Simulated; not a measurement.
## Run report: ZnCd2Se2, geometry relaxation (part 1 of 2)

ZnCd2Se2 (slab, 5 atoms in the cell), computed with DFT PBE, scalar-relativistic, plane waves, PAW, no spin polarisation.

The structure derives from a Materials Project entry. The input holds or restrains some coordinates. Forces given for the steps count only the free coordinates. It belongs to a series of runs on one base structure; here: clean surface, atoms relaxed. Figures and captions count atoms from 1; the log counts them from 0 in places.

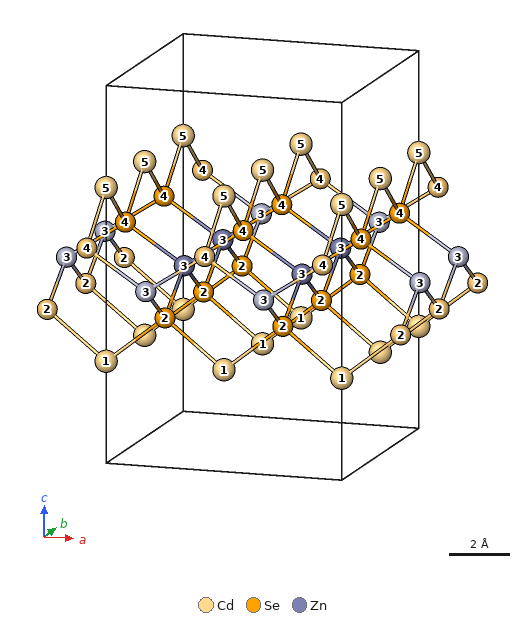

**Figure 1.** The starting structure (ball-and-stick view of the 2 × 2 repeat of the cell, with the vacuum cut short, seen slightly off an axis; neighbours outside the cell are drawn fainter; atoms are numbered from 1 in the order of the input). An atom can appear more than once, as a periodic image.

The input:
```yaml
crystal:
  lattice:
    - [4.15045226, 0.0, 0.0]
    - [0.0, 4.15045226, 0.0]
    - [0.0, 0.0, 23.9619721003]
  atoms:
    - { symbol: Cd, position: [0.0, 0.0, 0.3755951289] }
    - { symbol: Se, position: [0.5, 0.0, 0.4437497395] }
    - { symbol: Zn, position: [0.5, 0.5, 0.5] }
    - { symbol: Se, position: [0.0, 0.5, 0.5562502605] }
    - { symbol: Cd, position: [0.0, 0.0, 0.6244048711] }
basis:
  ecutwfc: 420
  fft_grid_basis: typed
kpoints:
  mp_grid: { grid: [6, 6, 1] }
hamiltonian:
  xc: pbe
scf:
  occupations: { method: gaussian, width: 0.05 }
output:
  forces: true
  eigenvalues: true
efield:
  axis: 3
  dipole_correction: true
  ramp_width: 0.04
relax:
  adjacent_minimum: "off"
  f_tol: 0.04
  max_steps: 40
  constraints: [{ sites: [0, 1] }]
```

Launch command:
```bash
dft run input.yaml --threads 1 --pin off --max-ram 2211MiB --backend cpu --events-out ev --progress --plain --runs-dir out
```

What the program printed:
```
Engine: dft, aarch64-unknown-linux-gnu
Pseudopotentials: kind: paw
Pseudopotential: Cd, paw, valence charge 20, recommended cutoff 420 eV (normal), Cd.paw
Pseudopotential: Se, paw, valence charge 16, recommended cutoff 420 eV (normal), Se.paw
Pseudopotential: Zn, paw, valence charge 12, recommended cutoff 420 eV (normal), Zn.paw
Functional definition: PBE
  parameter kappa = 0.804
  parameter beta = 0.06672455060314922
  exchange = pbe_x(kappa = kappa, mu = beta*pi^2/3)
  correlation = pbe_c(beta = beta)
Crystal: 5 atoms, lattice volume = 412.775 Å³
Basis set: ecut = 420 eV, 8041 PW (Γ), exchange–correlation on 60×60×324 points (8 copies of the dense FFT grid, shifted against one another)
Bands: 51, of which v1, the nominal top of the filled ones, is band 42 counted from 1 (41 counted from 0)
Symmetry: 4 space group operations
k-points: 16 of 36
Non-local potential: Cd, projectors of the file, l = 0: 3, l = 1: 2, l = 2: 2, l = 3: 1
Non-local potential: Se, projectors of the file, l = 0: 2, l = 1: 2, l = 2: 3, l = 3: 1
Non-local potential: Zn, projectors of the file, l = 0: 2, l = 1: 2, l = 2: 3, l = 3: 1
PAW form: soft (Blöchl's): semilocal exchange-correlation on the pseudo side does not see the compensation charge
PAW one-centre angular grid: Cd, 590 points (default); XC on 64 Gauss nodes
PAW one-centre angular grid: Se, 590 points (default); XC on 64 Gauss nodes
PAW one-centre angular grid: Zn, 590 points (default); XC on 64 Gauss nodes
Initial density: superposition of atomic densities (neutral atoms: chi_scale 0, normalization atom), corrected by the library's trained network
Initial wavefunctions: pseudopotential atomic-orbital guess
Functional: x = pbe(κ = 0.804, μ = 0.2195149727645171), c = pbe(β = 0.06672455060314922)
SCF iter   1: F=—  HF=-30766.265404 eV  |F-HF|=—  |Δ(HF+E_count)|=         —  Δρ=1.51e-3  dr2=1.27e-2  ethr=1.77e-3  p=0.000 e·Å  D=1.72e-13 V/Å  ΔV_dip=-0.00 eV  dr2_dipole=1.25e-6  V_vac-E_F(+/−)=4.09/4.09 eV  ⟨swp⟩=9.2  Hψ=3653  notcnv=0  defer=14
efield: sawtooth ramp at fractional position 0.9800 (placed from the atoms, in the widest stretch of the axis that holds none; the zero of the levels goes with the place), width 0.0400; the density the first Hamiltonian is built on has a dipole p = 0.000 e·Å; the dipole correction subtracts the counter field D = 1.72e-13 V/Å, which shifts the + side's vacuum level by -0.00 eV against the − side's; the planar-averaged density in the ramp window peaks in size at 6.6e-6 e/Å³
preconditioner: auto → LDOS  [insulator: Δε(μ)=0.091 eV  Ē_g=10.678 eV  σ=0.050 eV  W_gap=0.71  n_scr=58 (ndim 8)  ℏωp=12.7 eV  f_vac=0.624  D(μ)=2.65/eV (n_scr^D=8)  ε∞_Penn≈2.4  β→1.0]
SCF iter   2: F=—  HF=-30766.267348 eV  |F-HF|=—  |Δ(HF+E_count)|=   1.94e-3  Δρ=7.60e-4  dr2=1.97e-3  ethr=1.52e-5  p=0.000 e·Å  D=3.45e-5 V/Å  ΔV_dip=-0.00 eV  dr2_dipole=1.80e-6  V_vac-E_F(+/−)=4.16/4.17 eV  ⟨swp⟩=2.4  Hψ=1428  notcnv=0  defer=52
SCF iter   3: F=—  HF=-30766.267398 eV  |F-HF|=—  |Δ(HF+E_count)|=   4.99e-5  Δρ=7.41e-4  dr2=1.72e-3  ethr=2.35e-6  p=0.000 e·Å  D=1.23e-5 V/Å  ΔV_dip=-0.00 eV  dr2_dipole=3.89e-8  V_vac-E_F(+/−)=4.18/4.18 eV  ⟨swp⟩=2.0  Hψ=1171  notcnv=0  defer=52
SCF iter   4: F=—  HF=-30766.266722 eV  |F-HF|=—  |Δ(HF+E_count)|=   6.76e-4  Δρ=2.19e-4  dr2=3.95e-4  ethr=2.05e-6  p=0.000 e·Å  D=6.75e-6 V/Å  ΔV_dip=-0.00 eV  dr2_dipole=4.48e-10  V_vac-E_F(+/−)=4.19/4.19 eV  ⟨swp⟩=2.0  Hψ=929  notcnv=0  defer=52
SCF iter   5: F=—  HF=-30766.266640 eV  |F-HF|=—  |Δ(HF+E_count)|=   8.22e-5  Δρ=1.14e-4  dr2=7.58e-5  ethr=4.70e-7  p=0.000 e·Å  D=2.63e-6 V/Å  ΔV_dip=-0.00 eV  dr2_dipole=6.73e-10  V_vac-E_F(+/−)=4.20/4.20 eV  ⟨swp⟩=2.0  Hψ=1155  notcnv=0  defer=52
SCF iter   6: F=-30766.266610 eV  HF=-30766.266616 eV  |F-HF|=5.57e-6  |Δ(HF+E_count)|=   2.36e-5  Δρ=3.46e-5  dr2=8.28e-6  ethr=4.76e-8  p=-0.000 e·Å  D=-4.95e-8 V/Å  ΔV_dip=0.00 eV  dr2_dipole=1.85e-9  V_vac-E_F(+/−)=4.21/4.21 eV  ⟨swp⟩=20.8  Hψ=4146  notcnv=0
SCF 1 converged in 6 iterations: F = -30766.266610 eV  dr2 = 8.28e-6
  greatest PAW one-centre occupation: 1.000 electrons in one spin orbital (limit 2), on the Cd atom at site 0 (counted from 0), in its partial waves of l = 0
relax step   1: F+E_penalty+E_count = -30766.26661042 eV  Δ(F+E_penalty+E_count) = +0.000e0 eV  max|allowed force component| = 4.776e-1 eV/Å  Δτ_max = 0.0000 Å  (6 SCF iters, dr2 threshold 4.00e-5 eV, accepted)
Initial density: handed on by an earlier stage of this run
Initial wavefunctions: those handed on with the density
iter 1 solved again at ethr=2.03e-4 eV; its pass at ethr=3.10e-3 eV (dr2=1.71e-1 eV) is discarded
SCF iter   1: F=—  HF=-30766.326527 eV  |F-HF|=—  |Δ(HF+E_count)|=         —  Δρ=2.15e-3  dr2=1.84e-1  ethr=2.03e-4  p=-0.000 e·Å  D=-7.74e-8 V/Å  ΔV_dip=0.00 eV  dr2_dipole=7.09e-2  V_vac-E_F(+/−)=4.29/4.29 eV  ⟨swp⟩=1.1  Hψ=3119  notcnv=0  defer=38
efield: sawtooth ramp at fractional position 0.9800 (handed on by an earlier solve), width 0.0400; the density the first Hamiltonian is built on has a dipole p = -0.000 e·Å; the dipole correction subtracts the counter field D = -7.74e-8 V/Å, which shifts the + side's vacuum level by +0.00 eV against the − side's; the planar-averaged density in the ramp window peaks in size at 1.4e-6 e/Å³
preconditioner: auto → LDOS  [insulator: Δε(μ)=0.063 eV  Ē_g=10.606 eV  σ=0.050 eV  W_gap=0.54  n_scr=58 (ndim 8)  ℏωp=12.7 eV  f_vac=0.619  D(μ)=2.80/eV (n_scr^D=8)  ε∞_Penn≈2.4  β→1.0]
SCF iter   2: F=—  HF=-30766.320344 eV  |F-HF|=—  |Δ(HF+E_count)|=   6.18e-3  Δρ=1.19e-3  dr2=4.04e-2  ethr=2.03e-4  p=-0.010 e·Å  D=-4.35e-3 V/Å  ΔV_dip=0.10 eV  dr2_dipole=1.31e-2  V_vac-E_F(+/−)=4.31/4.21 eV  ⟨swp⟩=2.2  Hψ=1116  notcnv=0  defer=38
SCF iter   3: F=—  HF=-30766.317083 eV  |F-HF|=—  |Δ(HF+E_count)|=   3.26e-3  Δρ=5.77e-4  dr2=2.96e-3  ethr=4.81e-5  p=-0.009 e·Å  D=-3.82e-3 V/Å  ΔV_dip=0.09 eV  dr2_dipole=2.45e-5  V_vac-E_F(+/−)=4.31/4.22 eV  ⟨swp⟩=2.0  Hψ=1244  notcnv=0  defer=51
SCF iter   4: F=—  HF=-30766.316746 eV  |F-HF|=—  |Δ(HF+E_count)|=   3.36e-4  Δρ=2.69e-4  dr2=8.70e-4  ethr=3.52e-6  p=-0.009 e·Å  D=-3.83e-3 V/Å  ΔV_dip=0.09 eV  dr2_dipole=6.62e-6  V_vac-E_F(+/−)=4.30/4.21 eV  ⟨swp⟩=2.0  Hψ=1400  notcnv=0  defer=57
SCF iter   5: F=—  HF=-30766.316605 eV  |F-HF|=—  |Δ(HF+E_count)|=   1.41e-4  Δρ=1.47e-4  dr2=1.97e-4  ethr=1.04e-6  p=-0.009 e·Å  D=-4.02e-3 V/Å  ΔV_dip=0.10 eV  dr2_dipole=3.60e-6  V_vac-E_F(+/−)=4.29/4.20 eV  ⟨swp⟩=2.0  Hψ=1054  notcnv=0  defer=57
SCF iter   6: F=—  HF=-30766.316560 eV  |F-HF|=—  |Δ(HF+E_count)|=   4.47e-5  Δρ=6.39e-5  dr2=2.60e-5  ethr=2.34e-7  p=-0.009 e·Å  D=-4.08e-3 V/Å  ΔV_dip=0.10 eV  dr2_dipole=1.10e-7  V_vac-E_F(+/−)=4.29/4.19 eV  ⟨swp⟩=2.0  Hψ=951  notcnv=0  defer=57
SCF iter   7: F=-30766.316555 eV  HF=-30766.316557 eV  |F-HF|=1.49e-6  |Δ(HF+E_count)|=   3.63e-6  Δρ=2.27e-5  dr2=3.37e-6  ethr=1.70e-8  p=-0.009 e·Å  D=-4.09e-3 V/Å  ΔV_dip=0.10 eV  dr2_dipole=7.98e-8  V_vac-E_F(+/−)=4.29/4.19 eV  ⟨swp⟩=14.4  Hψ=3784  notcnv=0
SCF 2 converged in 7 iterations: F = -30766.316555 eV  dr2 = 3.37e-6
relax step   2: F+E_penalty+E_count = -30766.31655531 eV  Δ(F+E_penalty+E_count) = -4.994e-2 eV  max|allowed force component| = 1.569e-1 eV/Å  Δτ_max = 0.1948 Å  (7 SCF iters, dr2 threshold 1.43e-5 eV, accepted)
SCF iter   1: F=—  HF=-30766.323246 eV  |F-HF|=—  |Δ(HF+E_count)|=         —  Δρ=9.91e-4  dr2=4.64e-3  ethr=4.46e-4  p=-0.009 e·Å  D=-4.09e-3 V/Å  ΔV_dip=0.10 eV  dr2_dipole=7.05e-6  V_vac-E_F(+/−)=4.31/4.21 eV  ⟨swp⟩=4.0  Hψ=1894  notcnv=0  defer=44
efield: sawtooth ramp at fractional position 0.9800 (handed on by an earlier solve), width 0.0400; the density the first Hamiltonian is built on has a dipole p = -0.009 e·Å; the dipole correction subtracts the counter field D = -4.09e-3 V/Å, which shifts the + side's vacuum level by +0.10 eV against the − side's; the planar-averaged density in the ramp window peaks in size at 9.8e-7 e/Å³
preconditioner: auto → LDOS  [insulator: Δε(μ)=0.064 eV  Ē_g=10.547 eV  σ=0.050 eV  W_gap=0.54  n_scr=58 (ndim 8)  ℏωp=12.7 eV  f_vac=0.616  D(μ)=2.80/eV (n_scr^D=8)  ε∞_Penn≈2.4  β→1.0]
SCF iter   2: F=—  HF=-30766.323072 eV  |F-HF|=—  |Δ(HF+E_count)|=   1.73e-4  Δρ=4.67e-4  dr2=3.92e-3  ethr=5.53e-6  p=-0.008 e·Å  D=-3.57e-3 V/Å  ΔV_dip=0.09 eV  dr2_dipole=1.67e-3  V_vac-E_F(+/−)=4.29/4.20 eV  ⟨swp⟩=2.1  Hψ=1357  notcnv=0  defer=46
SCF iter   3: F=—  HF=-30766.322721 eV  |F-HF|=—  |Δ(HF+E_count)|=   3.52e-4  Δρ=2.44e-4  dr2=8.46e-4  ethr=4.66e-6  p=-0.010 e·Å  D=-4.45e-3 V/Å  ΔV_dip=0.11 eV  dr2_dipole=3.71e-4  V_vac-E_F(+/−)=4.30/4.19 eV  ⟨swp⟩=2.0  Hψ=1114  notcnv=0  defer=46
SCF iter   4: F=—  HF=-30766.322734 eV  |F-HF|=—  |Δ(HF+E_count)|=   1.37e-5  Δρ=2.93e-4  dr2=2.77e-4  ethr=1.01e-6  p=-0.011 e·Å  D=-4.95e-3 V/Å  ΔV_dip=0.12 eV  dr2_dipole=4.77e-6  V_vac-E_F(+/−)=4.30/4.19 eV  ⟨swp⟩=2.0  Hψ=1219  notcnv=0  defer=46
SCF iter   5: F=—  HF=-30766.322613 eV  |F-HF|=—  |Δ(HF+E_count)|=   1.21e-4  Δρ=6.92e-5  dr2=3.38e-5  ethr=3.30e-7  p=-0.012 e·Å  D=-5.23e-3 V/Å  ΔV_dip=0.13 eV  dr2_dipole=1.74e-6  V_vac-E_F(+/−)=4.31/4.18 eV  ⟨swp⟩=2.0  Hψ=1058  notcnv=0  defer=46
SCF iter   6: F=—  HF=-30766.322839 eV  |F-HF|=—  |Δ(HF+E_count)|=   2.25e-4  Δρ=1.92e-5  dr2=8.55e-6  ethr=4.02e-8  p=-0.012 e·Å  D=-5.25e-3 V/Å  ΔV_dip=0.13 eV  dr2_dipole=1.08e-9  V_vac-E_F(+/−)=4.31/4.18 eV  ⟨swp⟩=2.0  Hψ=947  notcnv=0  defer=44
SCF iter   7: F=—  HF=-30766.322838 eV  |F-HF|=—  |Δ(HF+E_count)|=   4.44e-7  Δρ=1.84e-5  dr2=1.81e-6  ethr=1.02e-8  p=-0.012 e·Å  D=-5.41e-3 V/Å  ΔV_dip=0.13 eV  dr2_dipole=2.44e-7  V_vac-E_F(+/−)=4.31/4.18 eV  ⟨swp⟩=2.0  Hψ=1041  notcnv=0  defer=44
SCF iter   8: F=-30766.322838 eV  HF=-30766.322838 eV  |F-HF|=8.38e-8  |Δ(HF+E_count)|=   5.22e-7  Δρ=2.44e-6  dr2=6.55e-8  ethr=1.19e-10  p=-0.012 e·Å  D=-5.47e-3 V/Å  ΔV_dip=0.13 eV  dr2_dipole=1.45e-8  V_vac-E_F(+/−)=4.31/4.18 eV  ⟨swp⟩=11.1  Hψ=4007  notcnv=0
SCF 3 converged in 8 iterations: F = -30766.322838 eV  dr2 = 6.55e-8
relax step   3: F+E_penalty+E_count = -30766.32283794 eV  Δ(F+E_penalty+E_count) = -6.283e-3 eV  max|allowed force component| = 8.149e-2 eV/Å  Δτ_max = 0.0732 Å  (8 SCF iters, accepted)
SCF iter   1: F=—  HF=-30766.323330 eV  |F-HF|=—  |Δ(HF+E_count)|=         —  Δρ=2.76e-4  dr2=6.38e-4  ethr=2.34e-6  p=-0.012 e·Å  D=-5.47e-3 V/Å  ΔV_dip=0.13 eV  dr2_dipole=1.44e-4  V_vac-E_F(+/−)=4.31/4.18 eV  ⟨swp⟩=3.0  Hψ=1741  notcnv=0  defer=49
efield: sawtooth ramp at fractional position 0.9800 (handed on by an earlier solve), width 0.0400; the density the first Hamiltonian is built on has a dipole p = -0.012 e·Å; the dipole correction subtracts the counter field D = -5.47e-3 V/Å, which shifts the + side's vacuum level by +0.13 eV against the − side's; the planar-averaged density in the ramp window peaks in size at 1.8e-6 e/Å³
preconditioner: auto → LDOS  [insulator: Δε(μ)=0.064 eV  Ē_g=10.534 eV  σ=0.050 eV  W_gap=0.55  n_scr=58 (ndim 8)  ℏωp=12.7 eV  f_vac=0.616  D(μ)=2.80/eV (n_scr^D=8)  ε∞_Penn≈2.4  β→1.0]
SCF iter   2: F=—  HF=-30766.323202 eV  |F-HF|=—  |Δ(HF+E_count)|=   1.28e-4  Δρ=1.07e-4  dr2=2.18e-4  ethr=7.60e-7  p=-0.014 e·Å  D=-5.93e-3 V/Å  ΔV_dip=0.14 eV  dr2_dipole=8.41e-5  V_vac-E_F(+/−)=4.32/4.18 eV  ⟨swp⟩=2.1  Hψ=1361  notcnv=0  defer=45
SCF iter   3: F=—  HF=-30766.323206 eV  |F-HF|=—  |Δ(HF+E_count)|=   4.48e-6  Δρ=6.98e-5  dr2=3.25e-5  ethr=2.59e-7  p=-0.014 e·Å  D=-6.10e-3 V/Å  ΔV_dip=0.15 eV  dr2_dipole=8.56e-7  V_vac-E_F(+/−)=4.32/4.17 eV  ⟨swp⟩=2.0  Hψ=1168  notcnv=0  defer=45
SCF iter   4: F=—  HF=-30766.323419 eV  |F-HF|=—  |Δ(HF+E_count)|=   2.13e-4  Δρ=4.35e-5  dr2=1.06e-5  ethr=3.87e-8  p=-0.014 e·Å  D=-6.20e-3 V/Å  ΔV_dip=0.15 eV  dr2_dipole=3.94e-7  V_vac-E_F(+/−)=4.32/4.17 eV  ⟨swp⟩=2.0  Hψ=1132  notcnv=0  defer=45
SCF iter   5: F=—  HF=-30766.323416 eV  |F-HF|=—  |Δ(HF+E_count)|=   3.02e-6  Δρ=1.21e-5  dr2=2.88e-6  ethr=1.26e-8  p=-0.014 e·Å  D=-6.25e-3 V/Å  ΔV_dip=0.15 eV  dr2_dipole=5.13e-7  V_vac-E_F(+/−)=4.32/4.17 eV  ⟨swp⟩=2.0  Hψ=952  notcnv=0  defer=45
SCF iter   6: F=—  HF=-30766.323415 eV  |F-HF|=—  |Δ(HF+E_count)|=   4.13e-7  Δρ=6.03e-6  dr2=6.13e-7  ethr=3.43e-9  p=-0.014 e·Å  D=-6.31e-3 V/Å  ΔV_dip=0.15 eV  dr2_dipole=8.16e-8  V_vac-E_F(+/−)=4.32/4.17 eV  ⟨swp⟩=2.0  Hψ=857  notcnv=0  defer=45
SCF iter   7: F=-30766.323415 eV  HF=-30766.323415 eV  |F-HF|=1.01e-8  |Δ(HF+E_count)|=   1.01e-7  Δρ=1.78e-6  dr2=4.92e-8  ethr=1.19e-10  p=-0.014 e·Å  D=-6.35e-3 V/Å  ΔV_dip=0.15 eV  dr2_dipole=4.59e-10  V_vac-E_F(+/−)=4.32/4.17 eV  ⟨swp⟩=10.4  Hψ=3415  notcnv=0
SCF 4 converged in 7 iterations: F = -30766.323415 eV  dr2 = 4.92e-8
relax step   4: F+E_penalty+E_count = -30766.32341532 eV  Δ(F+E_penalty+E_count) = -5.774e-4 eV  max|allowed force component| = 3.400e-2 eV/Å  Δτ_max = 0.0185 Å  (7 SCF iters, accepted)
```

Timing: the PBE relaxation behind this (5 atoms in its input) needed 2.1 min of wall time on one thread of Arm Neoverse V1, with a peak memory of 0.65 GiB. The host was shared, and the program was a development build.
